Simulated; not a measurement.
# Au: a frozen normal mode

This session takes Au and sets out to trace the energy along mode 6.

The COD cell was measured well above room temperature, so it is larger than a cold one.

Method: DFT PBE, scalar-relativistic, plane waves, PAW.

4 further runs of the same task are left out: 4 set aside as unsound or not needed. Runs told in other sessions of the task aren't counted.

### 1 The starting structure

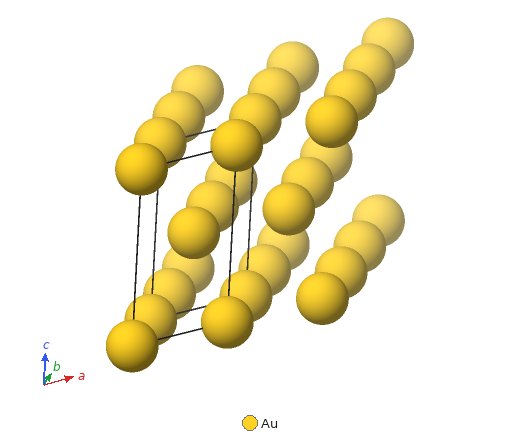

The starting structure, seen slightly off an axis (gold amber). 2×3×1 cells are drawn. Atoms on the faces are drawn again on the opposite ones.

Structure file:

```
CELL_PARAMETERS angstrom
0.00000 -2.07904 -2.07904
-2.07904 0.00000 -2.07904
2.07904 2.07904 -4.15808
ATOMIC_POSITIONS crystal
Au 0.50000 0.50000 0.50000
Au 0.00000 0.00000 0.00000
```

It is built from the cell relaxed beforehand with the same method (17.97 Å³/atom).

### 2 The reference cell

The cell is repeated 2 times, 2 atoms in all. Reference values: F = -26298.6594 eV; pressure -0.03 GPa; largest force 0.000 eV/Å; gap on the mesh none (metal). It was computed beforehand with the settings of the runs below.

### 3 Next: a frozen normal mode

Mode 6 of the phonon run on this cell, counted from the lowest, is frozen in: each atom moves by x times its row below, so x is the largest displacement.

```
atom      ux      uy      uz
 Au1  -0.577  -0.577   0.577
 Au2   0.577   0.577  -0.577
```

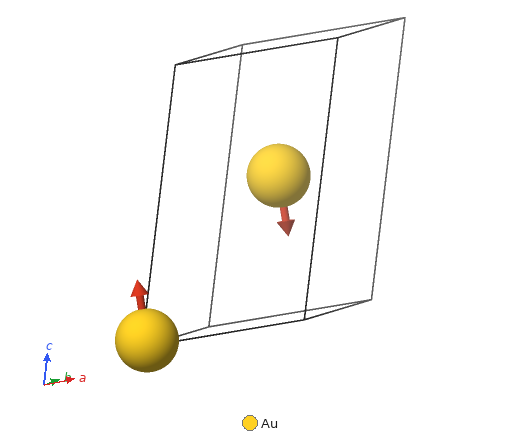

The mode's pattern as arrows, enlarged. Each atom of the cell is drawn once.

### 4 At x = -0.200 Å

The input, input.yaml:

```yaml
crystal:
  lattice:
    - [0.0, -2.0790388404, -2.0790388404]
    - [-2.0790388404, 0.0, -2.0790388404]
    - [2.0790388404, 2.0790388404, -4.1580776809]
  atoms:
    - { symbol: Au, position: [0.4861149715, 0.4861149715, 0.5416550854] }
    - { symbol: Au, position: [0.0138850285, 0.0138850285, -0.0416550854] }
basis:
  ecutwfc: 420
kpoints:
  mp_grid: { grid: [24, 24, 24] }
hamiltonian:
  xc: pbe
scf:
  occupations: { method: gaussian, width: 0.15 }
output:
  forces: true
  stress: true
  eigenvalues: true
```

Started as:

```bash
> dft run input.yaml --threads 2 --pin off --max-ram 5120MiB --backend cpu --events-out ev --progress --plain --runs-dir out
```

Output, shortened:

```text
Warning: RAYON_NUM_THREADS=2 ignored (pool sized by the plan → 2); use --threads N
[...]
Pseudopotentials: kind: paw
Pseudopotential: Au, paw, valence charge 19, recommended cutoff 420 eV (normal), Au.paw
Functional definition: PBE
[...]
Crystal: 2 atoms, lattice volume = 35.946 Å³
Basis set: ecut = 420 eV, 683 PW (Γ), exchange–correlation on 40×40×72 points (8 copies of the dense FFT grid, shifted against one another)
Bands: 23, of which v1, the nominal top of the filled ones, is band 19 counted from 1 (18 counted from 0)
Symmetry: 12 space group operations
Space group: R-3m (ITA 166), of the structure as read, at distance tolerance 3.3e-5 Å
k-points: 1313 of 13824
[...]
SCF iter   1: F=—  HF=-26298.021497 eV  |F-HF|=—  |Δ(HF+E_count)|=         —  Δρ=2.19e-3  dr2=4.99e-4  ethr=1.77e-3  ⟨swp⟩=4.4  Hψ=112711  notcnv=0
[...]
SCF iter   6: F=-26298.023394 eV  HF=-26298.023394 eV  |F-HF|=1.03e-8  |Δ(HF+E_count)|=   4.18e-8  Δρ=6.59e-6  dr2=2.36e-8  ethr=2.63e-10  ⟨swp⟩=4.5  Hψ=101006  notcnv=0
[...]
SCF converged after 6 iterations
Free energy (F): -26298.023394 eV
[...]
E sigma→0 (E₀):  -26298.020517 eV
Entropy (-TS):   -0.005753 eV (-2.877 meV/atom)
Fermi energy:    19.328389 eV
[...]
--- Forces (eV/Å), atoms counted from 1 ---
  atom   1  Au    -2.09792184    -2.09792184     2.09792184
  atom   2  Au     2.09792184     2.09792184    -2.09792184
[...]
--- Stress (GPa, compression-positive) ---
       14.142135       2.732466      -2.732466
        2.732466      14.142135      -2.732466
       -2.732466      -2.732466      14.142135
  P = ⅓ Tr σ = 14.1421 GPa (141.421 kbar)
--- Band table (eV; the first three rows and the last of 1313) ---
  k-point 0: bands = ["-86.0968", "-86.0705", "-37.7300", "-37.5138", "-37.5138", "-37.4410", "-37.4410", "-37.4257", "9.6871", "12.0518", "14.3116", "14.3116", "14.4439", "14.4439", "15.0420", "16.2462", "16.2462", "17.5226", "17.5226", "18.8751", "21.4851", "32.9503", "34.3541"]
[...]
```

Wall time 21 s (2 threads of Intel Xeon Platinum 8259CL at 2.50GHz (Skylake/Cascade Lake), shared host); peak memory 1 GiB.

### 5 At x = 0.150 Å

Edit input.yaml of step 4 so:

```diff
@@ -6,4 +6,4 @@
   atoms:
-    - { symbol: Au, position: [0.4861149715, 0.4861149715, 0.5416550854] }
-    - { symbol: Au, position: [0.0138850285, 0.0138850285, -0.0416550854] }
+    - { symbol: Au, position: [0.5104137713, 0.5104137713, 0.468758686] }
+    - { symbol: Au, position: [-0.0104137713, -0.0104137713, 0.031241314] }
 basis:
```

Started as:

```bash
> dft run input.yaml --threads 2 --pin off --max-ram 5120MiB --backend cpu --events-out ev --progress --plain --runs-dir out
```

Output, shortened:

```text
[...]
SCF converged after 6 iterations
Free energy (F): -26298.324066 eV
[...]
E sigma→0 (E₀):  -26298.321284 eV
Entropy (-TS):   -0.005563 eV (-2.782 meV/atom)
Fermi energy:    19.279111 eV
[...]
--- Forces (eV/Å), atoms counted from 1 ---
  atom   1  Au     1.40228640     1.40228640    -1.40228640
  atom   2  Au    -1.40228640    -1.40228640     1.40228640
[...]
--- Stress (GPa, compression-positive) ---
        7.726398       1.575322      -1.575322
        1.575322       7.726398      -1.575322
       -1.575322      -1.575322       7.726398
  P = ⅓ Tr σ = 7.7264 GPa (77.264 kbar)
--- Band table (eV; the first three rows and the last of 1313) ---
  k-point 0: bands = ["-86.0750", "-86.0572", "-37.6694", "-37.4806", "-37.4806", "-37.4298", "-37.4298", "-37.4224", "9.7730", "12.1904", "14.5332", "14.5332", "14.5901", "14.5901", "14.9347", "16.2062", "16.2062", "17.4110", "17.4110", "18.6978", "21.6981", "33.0538", "34.1261"]
[...]
```

Run time: 21 s. Hardware: 2 threads of Intel Xeon Platinum 8259CL at 2.50GHz (Skylake/Cascade Lake), shared host; peak memory 1 GiB.

### 6 x = -0.100 Å

Edit input.yaml of step 5 so:

```diff
@@ -6,4 +6,4 @@
   atoms:
-    - { symbol: Au, position: [0.5104137713, 0.5104137713, 0.468758686] }
-    - { symbol: Au, position: [-0.0104137713, -0.0104137713, 0.031241314] }
+    - { symbol: Au, position: [0.4930574858, 0.4930574858, 0.5208275427] }
+    - { symbol: Au, position: [0.0069425142, 0.0069425142, -0.0208275427] }
 basis:
```

Started as:

```bash
> dft run input.yaml --threads 2 --pin off --max-ram 5120MiB --backend cpu --events-out ev --progress --plain --runs-dir out
```

Output, shortened:

```text
[...]
SCF converged after 6 iterations
Free energy (F): -26298.517571 eV
[...]
E sigma→0 (E₀):  -26298.514714 eV
Entropy (-TS):   -0.005714 eV (-2.857 meV/atom)
Fermi energy:    19.245610 eV
[...]
--- Forces (eV/Å), atoms counted from 1 ---
  atom   1  Au    -0.85243918    -0.85243918     0.85243918
  atom   2  Au     0.85243918     0.85243918    -0.85243918
[...]
--- Stress (GPa, compression-positive) ---
        3.352311       0.692285      -0.692285
        0.692285       3.352311      -0.692285
       -0.692285      -0.692285       3.352311
  P = ⅓ Tr σ = 3.3523 GPa (33.523 kbar)
--- Band table (eV; the first three rows and the last of 1313) ---
  k-point 0: bands = ["-86.0604", "-86.0478", "-37.6269", "-37.4590", "-37.4590", "-37.4219", "-37.4219", "-37.4196", "9.8374", "12.2866", "14.6829", "14.6829", "14.6888", "14.6888", "14.8572", "16.1871", "16.1871", "17.3351", "17.3351", "18.5752", "21.8683", "33.1292", "33.9278"]
[...]
```

Run time: 20 s. Hardware: 2 threads of Intel Xeon Platinum 8259CL at 2.50GHz (Skylake/Cascade Lake), shared host; peak memory 1 GiB.

### 7 Point x = 0.050 Å

Edit input.yaml of step 6 so:

```diff
@@ -6,4 +6,4 @@
   atoms:
-    - { symbol: Au, position: [0.4930574858, 0.4930574858, 0.5208275427] }
-    - { symbol: Au, position: [0.0069425142, 0.0069425142, -0.0208275427] }
+    - { symbol: Au, position: [0.5034712571, 0.5034712571, 0.4895862287] }
+    - { symbol: Au, position: [-0.0034712571, -0.0034712571, 0.0104137713] }
 basis:
```

Started as:

```bash
> dft run input.yaml --threads 2 --pin off --max-ram 5120MiB --backend cpu --events-out ev --progress --plain --runs-dir out
```

Output, shortened:

```text
Warning: RAYON_NUM_THREADS=2 ignored (pool sized by the plan → 2); use --threads N
[...]
[... 3 set-up lines as earlier in the session ...]
[...]
Crystal: 2 atoms, lattice volume = 35.946 Å³
Basis set: ecut = 420 eV, 683 PW (Γ), exchange–correlation on 40×40×72 points (8 copies of the dense FFT grid, shifted against one another)
Bands: 23, of which v1, the nominal top of the filled ones, is band 19 counted from 1 (18 counted from 0)
[... 2 set-up lines as earlier in the session ...]
k-points: 1313 of 13824
[...]
SCF iter   1: F=—  HF=-26298.623493 eV  |F-HF|=—  |Δ(HF+E_count)|=         —  Δρ=1.51e-3  dr2=1.50e-4  ethr=1.77e-3  ⟨swp⟩=4.4  Hψ=111024  notcnv=0
[...]
SCF iter   6: F=-26298.625037 eV  HF=-26298.625037 eV  |F-HF|=2.18e-10  |Δ(HF+E_count)|=   3.46e-9  Δρ=1.49e-6  dr2=8.62e-10  ethr=3.56e-11  ⟨swp⟩=2.4  Hψ=95814  notcnv=0
[...]
SCF converged after 6 iterations
Free energy (F): -26298.625037 eV
[...]
E sigma→0 (E₀):  -26298.622019 eV
Entropy (-TS):   -0.006035 eV (-3.017 meV/atom)
Fermi energy:    19.227985 eV
[...]
--- Forces (eV/Å), atoms counted from 1 ---
  atom   1  Au     0.40093569     0.40093569    -0.40093569
  atom   2  Au    -0.40093569    -0.40093569     0.40093569
[...]
--- Stress (GPa, compression-positive) ---
        0.809254       0.146197      -0.146197
        0.146197       0.809254      -0.146197
       -0.146197      -0.146197       0.809254
  P = ⅓ Tr σ = 0.8093 GPa (8.093 kbar)
--- Band table (eV; the first three rows and the last of 1313) ---
  k-point 0: bands = ["-86.0520", "-86.0422", "-37.6017", "-37.4470", "-37.4470", "-37.4176", "-37.4174", "-37.4174", "9.8774", "12.3429", "14.7455", "14.7455", "14.7680", "14.7680", "14.8105", "16.1803", "16.1803", "17.2913", "17.2913", "18.5033", "21.9788", "33.1749", "33.7907"]
[...]
```

Wall time 20 s (2 threads of Intel Xeon Platinum 8259CL at 2.50GHz (Skylake/Cascade Lake), shared host); peak memory 1 GiB.

### 8 Point x = 0.175 Å

Edit input.yaml of step 7 so:

```diff
@@ -6,4 +6,4 @@
   atoms:
-    - { symbol: Au, position: [0.5034712571, 0.5034712571, 0.4895862287] }
-    - { symbol: Au, position: [-0.0034712571, -0.0034712571, 0.0104137713] }
+    - { symbol: Au, position: [0.5121493999, 0.5121493999, 0.4635518003] }
+    - { symbol: Au, position: [-0.0121493999, -0.0121493999, 0.0364481997] }
 basis:
```

Started as:

```bash
> dft run input.yaml --threads 2 --pin off --max-ram 5120MiB --backend cpu --events-out ev --progress --plain --runs-dir out
```

Output, shortened:

```text
[...]
SCF converged after 6 iterations
Free energy (F): -26298.188768 eV
[...]
E sigma→0 (E₀):  -26298.185962 eV
Entropy (-TS):   -0.005612 eV (-2.806 meV/atom)
Fermi energy:    19.302219 eV
[...]
--- Forces (eV/Å), atoms counted from 1 ---
  atom   1  Au     1.72885554     1.72885554    -1.72885554
  atom   2  Au    -1.72885554    -1.72885554     1.72885554
[...]
--- Stress (GPa, compression-positive) ---
       10.663144       2.126023      -2.126023
        2.126023      10.663144      -2.126023
       -2.126023      -2.126023      10.663144
  P = ⅓ Tr σ = 10.6631 GPa (106.631 kbar)
--- Band table (eV; the first three rows and the last of 1313) ---
  k-point 0: bands = ["-86.0850", "-86.0634", "-37.6974", "-37.4956", "-37.4956", "-37.4350", "-37.4350", "-37.4240", "9.7325", "12.1266", "14.4318", "14.4318", "14.5233", "14.5233", "14.9848", "16.2231", "16.2231", "17.4621", "17.4621", "18.7793", "21.5958", "33.0054", "34.2382"]
[...]
```

It took 20 s on 2 threads of Intel Xeon Platinum 8259CL at 2.50GHz (Skylake/Cascade Lake), shared host; peak memory 1 GiB.

### 9 x = 0.125 Å

Edit input.yaml of step 8 so:

```diff
@@ -6,4 +6,4 @@
   atoms:
-    - { symbol: Au, position: [0.5121493999, 0.5121493999, 0.4635518003] }
-    - { symbol: Au, position: [-0.0121493999, -0.0121493999, 0.0364481997] }
+    - { symbol: Au, position: [0.5086781428, 0.5086781428, 0.4739655716] }
+    - { symbol: Au, position: [-0.0086781428, -0.0086781428, 0.0260344284] }
 basis:
```

Started as:

```bash
> dft run input.yaml --threads 2 --pin off --max-ram 5120MiB --backend cpu --events-out ev --progress --plain --runs-dir out
```

Output, shortened:

```text
Warning: RAYON_NUM_THREADS=2 ignored (pool sized by the plan → 2); use --threads N
[...]
[... 3 set-up lines as earlier in the session ...]
[...]
Crystal: 2 atoms, lattice volume = 35.946 Å³
Basis set: ecut = 420 eV, 683 PW (Γ), exchange–correlation on 40×40×72 points (8 copies of the dense FFT grid, shifted against one another)
Bands: 23, of which v1, the nominal top of the filled ones, is band 19 counted from 1 (18 counted from 0)
[... 2 set-up lines as earlier in the session ...]
k-points: 1313 of 13824
[...]
SCF iter   1: F=—  HF=-26298.431055 eV  |F-HF|=—  |Δ(HF+E_count)|=         —  Δρ=1.78e-3  dr2=2.91e-4  ethr=1.77e-3  ⟨swp⟩=4.4  Hψ=111484  notcnv=0
[...]
SCF iter   6: F=-26298.432702 eV  HF=-26298.432702 eV  |F-HF|=4.34e-9  |Δ(HF+E_count)|=   7.86e-9  Δρ=3.94e-6  dr2=7.66e-9  ethr=1.29e-10  ⟨swp⟩=2.4  Hψ=100023  notcnv=0
[...]
SCF converged after 6 iterations
Free energy (F): -26298.432702 eV
[...]
E sigma→0 (E₀):  -26298.429900 eV
Entropy (-TS):   -0.005604 eV (-2.802 meV/atom)
Fermi energy:    19.260161 eV
[...]
--- Forces (eV/Å), atoms counted from 1 ---
  atom   1  Au     1.11213201     1.11213201    -1.11213201
  atom   2  Au    -1.11213201    -1.11213201     1.11213201
[...]
--- Stress (GPa, compression-positive) ---
        5.298994       1.094300      -1.094300
        1.094300       5.298994      -1.094300
       -1.094300      -1.094300       5.298994
  P = ⅓ Tr σ = 5.2990 GPa (52.990 kbar)
--- Band table (eV; the first three rows and the last of 1313) ---
  k-point 0: bands = ["-86.0669", "-86.0520", "-37.6460", "-37.4685", "-37.4685", "-37.4254", "-37.4254", "-37.4209", "9.8081", "12.2436", "14.6166", "14.6166", "14.6450", "14.6450", "14.8922", "16.1945", "16.1945", "17.3688", "17.3688", "18.6300", "21.7897", "33.0951", "34.0213"]
[...]
```

Wall time 21 s (2 threads of Intel Xeon Platinum 8259CL at 2.50GHz (Skylake/Cascade Lake), shared host); peak memory 1 GiB.

### 10 Point x = 0.075 Å

Edit input.yaml of step 9 so:

```diff
@@ -6,4 +6,4 @@
   atoms:
-    - { symbol: Au, position: [0.5086781428, 0.5086781428, 0.4739655716] }
-    - { symbol: Au, position: [-0.0086781428, -0.0086781428, 0.0260344284] }
+    - { symbol: Au, position: [0.5052068857, 0.5052068857, 0.484379343] }
+    - { symbol: Au, position: [-0.0052068857, -0.0052068857, 0.015620657] }
 basis:
```

Started as:

```bash
> dft run input.yaml --threads 2 --pin off --max-ram 5120MiB --backend cpu --events-out ev --progress --plain --runs-dir out
```

Output, shortened:

```text
Warning: RAYON_NUM_THREADS=2 ignored (pool sized by the plan → 2); use --threads N
[...]
[... 3 set-up lines as earlier in the session ...]
[...]
Crystal: 2 atoms, lattice volume = 35.946 Å³
Basis set: ecut = 420 eV, 683 PW (Γ), exchange–correlation on 40×40×72 points (8 copies of the dense FFT grid, shifted against one another)
Bands: 23, of which v1, the nominal top of the filled ones, is band 19 counted from 1 (18 counted from 0)
[... 2 set-up lines as earlier in the session ...]
k-points: 1313 of 13824
[...]
SCF iter   1: F=—  HF=-26298.579488 eV  |F-HF|=—  |Δ(HF+E_count)|=         —  Δρ=1.58e-3  dr2=1.87e-4  ethr=1.77e-3  ⟨swp⟩=4.4  Hψ=111094  notcnv=0
[...]
SCF iter   6: F=-26298.581058 eV  HF=-26298.581058 eV  |F-HF|=5.75e-10  |Δ(HF+E_count)|=   2.74e-9  Δρ=1.79e-6  dr2=1.39e-9  ethr=5.76e-11  ⟨swp⟩=2.4  Hψ=97934  notcnv=0
[...]
SCF converged after 6 iterations
Free energy (F): -26298.581058 eV
[...]
E sigma→0 (E₀):  -26298.578124 eV
Entropy (-TS):   -0.005868 eV (-2.934 meV/atom)
Fermi energy:    19.235095 eV
[...]
--- Forces (eV/Å), atoms counted from 1 ---
  atom   1  Au     0.61733044     0.61733044    -0.61733044
  atom   2  Au    -0.61733044    -0.61733044     0.61733044
[...]
--- Stress (GPa, compression-positive) ---
        1.862060       0.375073      -0.375073
        0.375073       1.862060      -0.375073
       -0.375073      -0.375073       1.862060
  P = ⅓ Tr σ = 1.8621 GPa (18.621 kbar)
--- Band table (eV; the first three rows and the last of 1313) ---
  k-point 0: bands = ["-86.0554", "-86.0445", "-37.6122", "-37.4519", "-37.4519", "-37.4192", "-37.4192", "-37.4184", "9.8606", "12.3195", "14.7222", "14.7222", "14.7330", "14.7330", "14.8300", "16.1826", "16.1826", "17.3094", "17.3094", "18.5331", "21.9320", "33.1558", "33.8496"]
[...]
```

It took 20 s on 2 threads of Intel Xeon Platinum 8259CL at 2.50GHz (Skylake/Cascade Lake), shared host; peak memory 1 GiB.

### 11 At x = 0.025 Å

Edit input.yaml of step 10 so:

```diff
@@ -6,4 +6,4 @@
   atoms:
-    - { symbol: Au, position: [0.5052068857, 0.5052068857, 0.484379343] }
-    - { symbol: Au, position: [-0.0052068857, -0.0052068857, 0.015620657] }
+    - { symbol: Au, position: [0.5017356286, 0.5017356286, 0.4947931143] }
+    - { symbol: Au, position: [-0.0017356286, -0.0017356286, 0.0052068857] }
 basis:
```

Started as:

```bash
> dft run input.yaml --threads 2 --pin off --max-ram 5120MiB --backend cpu --events-out ev --progress --plain --runs-dir out
```

Output, shortened:

```text
[...]
SCF converged after 6 iterations
Free energy (F): -26298.650869 eV
[...]
E sigma→0 (E₀):  -26298.647785 eV
Entropy (-TS):   -0.006169 eV (-3.084 meV/atom)
Fermi energy:    19.223778 eV
[...]
--- Forces (eV/Å), atoms counted from 1 ---
  atom   1  Au     0.19724499     0.19724499    -0.19724499
  atom   2  Au    -0.19724499    -0.19724499     0.19724499
[...]
--- Stress (GPa, compression-positive) ---
        0.181399       0.007919      -0.007919
        0.007919       0.181399      -0.007919
       -0.007919      -0.007919       0.181399
  P = ⅓ Tr σ = 0.1814 GPa (1.814 kbar)
--- Band table (eV; the first three rows and the last of 1313) ---
  k-point 0: bands = ["-86.0500", "-86.0409", "-37.5954", "-37.4442", "-37.4442", "-37.4171", "-37.4164", "-37.4164", "9.8875", "12.3567", "14.7593", "14.7593", "14.7886", "14.7886", "14.7988", "16.1792", "16.1792", "17.2805", "17.2805", "18.4854", "22.0075", "33.1864", "33.7540"]
[...]
```

Run time: 20 s. Hardware: 2 threads of Intel Xeon Platinum 8259CL at 2.50GHz (Skylake/Cascade Lake), shared host; peak memory 1 GiB.

### 12 The scan collected

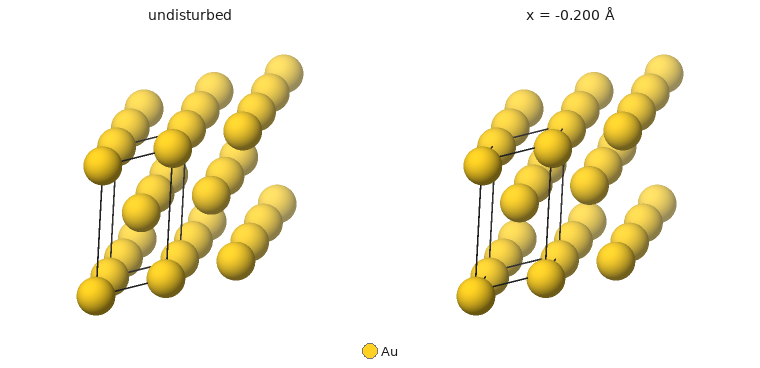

The undisturbed cell and the costliest point of the scan, at one scale, with neighbouring cells.

All points in order; energies are free energies above the reference cell:

| x (Å) | ΔE (meV/cell) | force along the mode (eV/Å) | pressure (GPa) |
| --- | --- | --- | --- |
| -0.200 | 636.0 | 7.267 | 14.1 |
| -0.100 | 141.8 | 2.953 | 3.4 |
| 0.000 | 0.0 | 0.000 | 0.0 |
| 0.025 | 8.5 | -0.683 | 0.2 |
| 0.050 | 34.4 | -1.389 | 0.8 |
| 0.075 | 78.3 | -2.138 | 1.9 |
| 0.125 | 226.7 | -3.852 | 5.3 |
| 0.150 | 335.3 | -4.858 | 7.7 |
| 0.175 | 470.6 | -5.989 | 10.7 |

Not run, since symmetry makes them alike: 0.200 repeats -0.200, -0.150 repeats 0.150, 0.100 repeats -0.100, -0.050 repeats 0.050. Energy, pressure and gap are the same there.

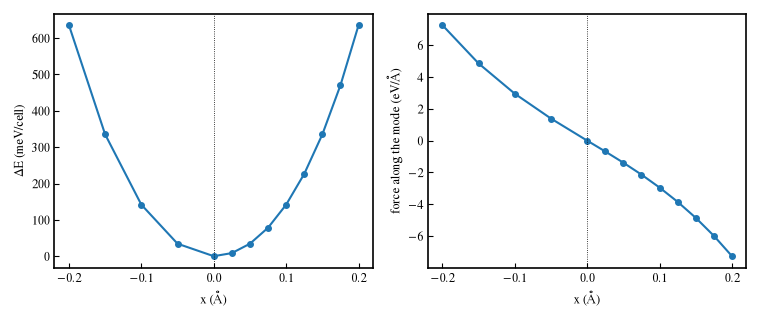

ΔE and force along the mode along the scan; points alike by symmetry are filled in.

### 13 Outcome

| quantity | value |
| --- | --- |
| harmonic wavenumber of the mode | 137 cm⁻¹ |
| the same from the force at an amplitude of 0.025 Å | 137 cm⁻¹ |

The force at the smallest amplitude gives 137 cm⁻¹ against 137 cm⁻¹ from the phonon run, so the curve is close to a parabola there. No sampled point lies below the undisturbed cell. Spin-orbit coupling is left out for Au.
